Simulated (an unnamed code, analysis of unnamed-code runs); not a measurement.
# The vacancy V_Mg in MgS (Fm-3m) at charge 0, part 2 of 2

One charge state (0) of a vacancy in MgS (Fm-3m), run in a cell of 54 host atoms with 1 Mg taken out.

unnamed code; plane-wave PAW DFT, PBEsol; relaxation and single points of a defect supercell.

So far: Starting point; Relaxing the atoms, PBEsol.

## 3. Single point

Level of this step: plane-wave PAW DFT, PBEsol; single point of a neutral defect supercell on the structure relaxed with PBEsol (unnamed code).

The relaxed structure is kept and the sampling changed to a 2×2×2 shifted mesh. This run also reports how far each state near the gap is spread.

The sampling is now a 2×2×2 shifted mesh.

Contents of q0.point/input.yaml:

```yaml
crystal:
  checkpoint: "../q0.relax_smeared.run"
  host: checkpoint
basis:
  ecutwfc: 420
  xc_grid: 2
hamiltonian:
  xc: pbesol
kpoints:
  mp_grid: { grid: [2, 2, 2], shift: [0.5, 0.5, 0.5] }
scf:
  occupations: { method: fermi_dirac, width: 0.01 }
  max_iter: 100
output:
  forces: true
  eigenvalues: true
  charged_corrections:
    epsilon: 5.53
    static_epsilon: 14.81
    defect_position: [0.666667, 0.666667, 0.333333]
  eigenstates: { localisation: true }
  populations: true
  band_densities: [{ bands: [v1, v1] }, { bands: [c1, c1] }]
  write_density: true
  write_potential: true
  volumetric_format: npy
  elf: true
checkpoint:
  read: "../q0.relax_smeared.run"
  write: "../q0.point.run"
  compress: false
  write_wavefunctions: false
  write_every: 100000
```

Command:

```console
dft run input.yaml --threads 4 --pin off --max-ram 7536MiB --backend cpu --events-out ev --progress --plain --runs-dir out
```

Numbers of over 12 decimals in the logs are rounded to 6 here.

Output:

```text
[...]
crystal.checkpoint: the structure is that of <dir>, a `relax` run, at its step 4: its result, under pbesol at a charge of 0 e; 53 atoms read, 0 with a starting moment; crystal.structure_sha256 for this input is
[...]
Crystal: 53 atoms, lattice volume = 939.229 Å³
Basis set: ecut = 420 eV, 18197 PW (Γ), exchange–correlation on 150×150×150 points (8 copies of the dense FFT grid, shifted against one another)
Bands: 264, of which v1, the nominal top of the filled ones, is band 211 counted from 1 (210 counted from 0)
Symmetry: 1 space group operations
[...]
k-points: 4 of 8 (time reversal used)
[...]
Stability of the state it starts from, as read at its close in the unpolarized treatment: not read negative (Ritz values of 1 − χ₀K, real part plus size of imaginary part, from 1.1 to 1.6, by its mixing steps under no symmetry)
[...]
iter 1 solved again at ethr=8.65e-5 eV; its pass at ethr=3.10e-3 eV (dr2=3.65e-1 eV) is discarded
[...]
SCF iter   6: F=-73680.253129 eV  HF=-73680.253129 eV  |F-HF|=1.37e-7  |Δ(HF+E_count)|=   1.15e-6  Δρ=2.62e-6  dr2=9.07e-8  ethr=2.37e-11  ⟨swp⟩=24.5  Hψ=9626  notcnv=0
SCF 1 converged in 6 iterations: F = -73680.253129 eV  dr2 = 9.07e-8
[...]
SCF converged after 6 iterations
Free energy (F): -73680.253129 eV
[...]
Internal energy: -73680.243300 eV  (E = F + TS)
E sigma→0 (E₀):  -73680.248214 eV
Entropy (-TS):   -0.009829 eV (-0.185 meV/atom)
Fermi energy:    6.164241 eV
[...]
--- Forces (eV/Å), atoms counted from 1 ---
  atom   1  Mg     0.03048583     0.02972643     0.07311198
  atom   2  S     -0.01976405    -0.02001804     0.00959785
  [... 25 atoms left out ...]
  atom  28  S      0.02477708     0.02432788     0.21161176
  [... 3 atoms left out ...]
  atom  32  S      0.02445099     0.21136497     0.02450268
  atom  33  Mg     0.01059053    -0.01594089    -0.01546267
  atom  34  S     -0.21071480    -0.02467692    -0.02510347
  [... 2 atoms left out ...]
  atom  37  Mg     0.00017656     0.02547513    -0.02617448
  [... 6 atoms left out ...]
  atom  44  S      0.21044230     0.02470427     0.02559384
  atom  45  Mg    -0.01588774     0.01093219    -0.01509536
  atom  46  S     -0.02499872    -0.21266821    -0.02479573
  [... 2 atoms left out ...]
  atom  49  Mg    -0.01545024    -0.01570457     0.01060311
  atom  50  S     -0.02522835    -0.02460481    -0.21123867
  [... 3 atoms left out ...]
  max |Σ_I F_I| component: 4.43e-7 eV/Å
--- Band table (eV) ---
[...]
[... further k-points left out ...]
--- Löwdin populations: 53 sites ---
  site symbol       q [e]
     0     Mg      8.5689
     1      S      7.2405
  [... 25 atoms left out ...]
    27      S      7.1829
  [... 3 atoms left out ...]
    31      S      7.1827
    32     Mg      8.5599
    33      S      7.1829
  [... 2 atoms left out ...]
    36     Mg      8.5599
  [... 6 atoms left out ...]
    43      S      7.1827
    44     Mg      8.5599
    45      S      7.1829
  [... 2 atoms left out ...]
    48     Mg      8.5599
    49      S      7.1828
  [... 3 atoms left out ...]
  spilling = 0.009579 (of n_electrons = 422.000000)
--- Band densities, each state counted as filled ---
  window                                       electrons  max residual (eV)  cut levels
  bands: [v1, v1]                               2.000000             3.0e-7           1
  bands: [c1, c1]                               2.000000             3.0e-7           1
```

Elapsed: 68 s, on 4 threads of Arm Neoverse V2, shared host; peak memory 4.4 GiB; 4.1 min of CPU time.

In the SCF lines HF is the Harris–Foulkes energy and dr2 the Hartree energy of the density residual, in eV; the loop may stop once dr2 is under the threshold and the program's other checks hold. Hψ counts applications of the Hamiltonian.

Under PBEsol at a 2×2×2 shifted mesh the largest force component on this structure is 0.21 eV/Å, so it isn't at rest in these settings.

States next to the filling edge at the first k-point, on the run's own zero (eigenstates.tsv). The participation number counts the atoms that a state is spread over, of 53; bands count from 0.

```
spin  band  energy (eV)  occupation  participation  largest share on  share
both   204        5.749        2.00           28.7               S10   0.05
both   205        5.796        2.00           23.1               S28   0.07
both   206        5.838        2.00           24.9                S6   0.08
both   207        5.838        2.00           24.9                S6   0.09
both   208        6.037        2.00           15.0               S50   0.12
both   209        6.037        2.00           14.9               S34   0.15
both   210        6.217        0.01           29.0               S28   0.07
both   211        6.218        0.01           28.9               S32   0.06
both   212        9.847        0.00           40.3              Mg41   0.05
both   213        9.847        0.00           40.3              Mg17   0.04
both   214        9.886        0.00           29.6               Mg5   0.09
```

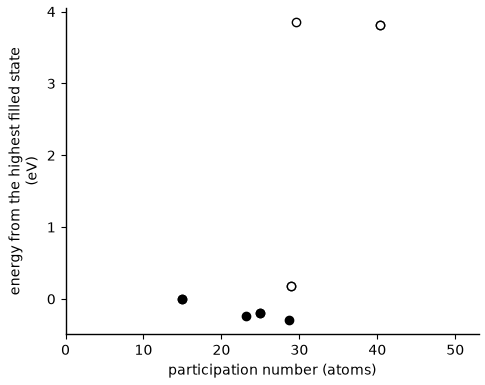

States next to the filling edge at the first k-point: energy against spread. Filled marks are occupied, open marks empty.

Valence electrons by atom (Löwdin), nearest atoms first, with the excess over far atoms of the same element, which can also hold differences between inequivalent host sites (the log counts sites from 0):

```
atom  distance from the centre (Å)  electrons  excess
 S32                          2.69      7.183  -0.064
 S44                          2.69      7.183  -0.064
 S28                          2.69      7.183  -0.064
 S34                          2.70      7.183  -0.064
 S50                          2.70      7.183  -0.064
 S46                          2.70      7.183  -0.064
Mg33                          3.60      8.560  -0.004
Mg49                          3.60      8.560  -0.004
```

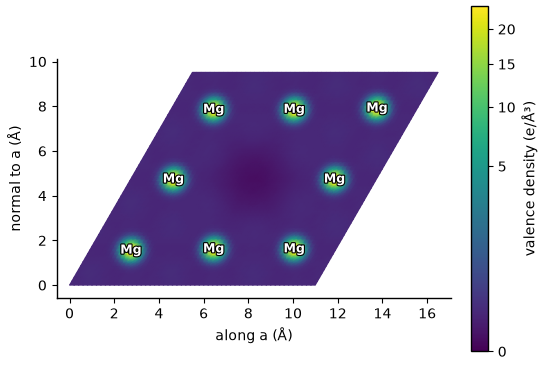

Valence density in the ac plane at fractional y = 0.667, through the centre, with atoms of Mg within 0.45 Å of it. It is the smooth field of the valence electrons, not physical close to the nuclei. The colour scale is stretched toward low values.

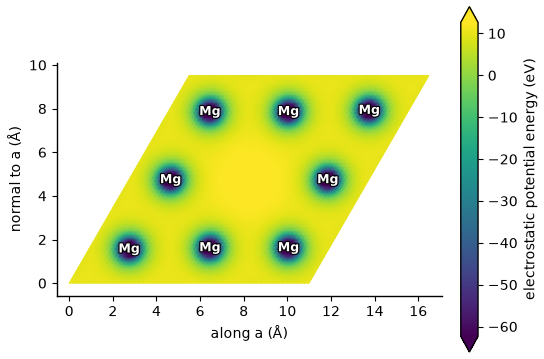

Electrostatic potential energy in the ac plane at fractional y = 0.667, through the centre, with atoms of Mg within 0.45 Å of it. With pseudopotentials it is smooth inside the atoms' cores, unlike the true potential.

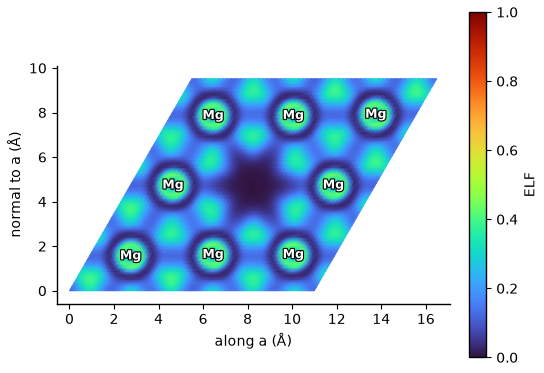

ELF in the ac plane at fractional y = 0.667, through the centre, with atoms of Mg within 0.45 Å of it. It is the smooth field of the valence electrons, not physical close to the nuclei.

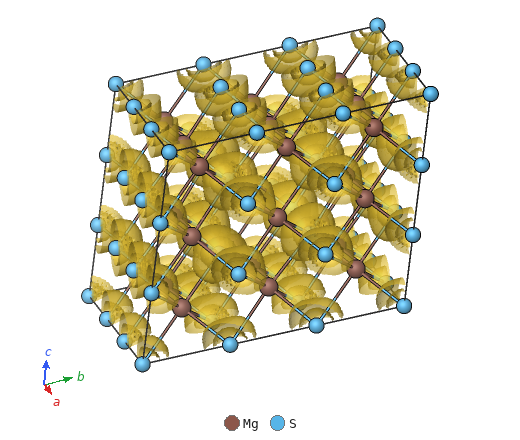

Surface of ELF = 0.81. Bonds to atoms that aren't drawn are left out.

From the caveats of place-levels on the PBEsol run of this state at a 2×2×2 shifted mesh, each cut to its opening words:

- charge 0: its alignment with the host at atomic sites is doubtful: the cell is too small to show whether the defect's potential has decayed: take a larger one

## 4. Results

| Quantity | Value |
| --- | --- |
| charge | 0 |
| total moment | none, the run has no spin polarisation |
| energy gained in the first finished relaxation of this state as set up | 0.56 eV, from the randomly displaced start |
| largest displacement from the ideal sites | 0.11 Å |
| atoms nearest to the centre | S 2.69, S 2.69, S 2.69, S 2.70, S 2.70, S 2.70 Å |
| states at the filling edge | filled in part |

In words: At charge 0 the cell relaxes by 0.56 eV from its start (a figure that depends in part on that start) in its first finished relaxation; after the last one (PBEsol) atoms stand up to 0.11 Å from the ideal sites. place-levels (PBEsol) holds charge 0 at 0 μB (lowest) and 2 μB (0.07 eV over the lowest), and puts (0/−1) at 0.15 eV above the valence top, with a gap of 2.73 eV. The energy fell by 0.560 eV from the randomly displaced start; against the sites as typed, S46 ends farthest off, by 0.11 Å, once the mean shift is taken out. Under PBEsol at a 2×2×2 shifted mesh, some levels at the filling edge are filled in part, under a smearing of 0.01 eV. Keep in mind: PBEsol makes the gap too small and tends to spread out bound carriers; force components of up to 0.21 eV/Å remain in a run at the final settings.

[Logs are printed without paths, hosts, clocks, repeated set-up lines and the standing remarks that a program may print on its own settings, such as how far it seeks lower states.]

[Hosts, paths, dates, database ids (printed as entryN), source tags and the programs' standing remarks are cut or masked in the printed files.]

[A defect's name tells the site on which it was built; relaxed atoms can leave that site.]

[For some hosts the program warned that the k-mesh of the response run may be too coarse for force constants and the static dielectric constant; such warnings are not shown here.]
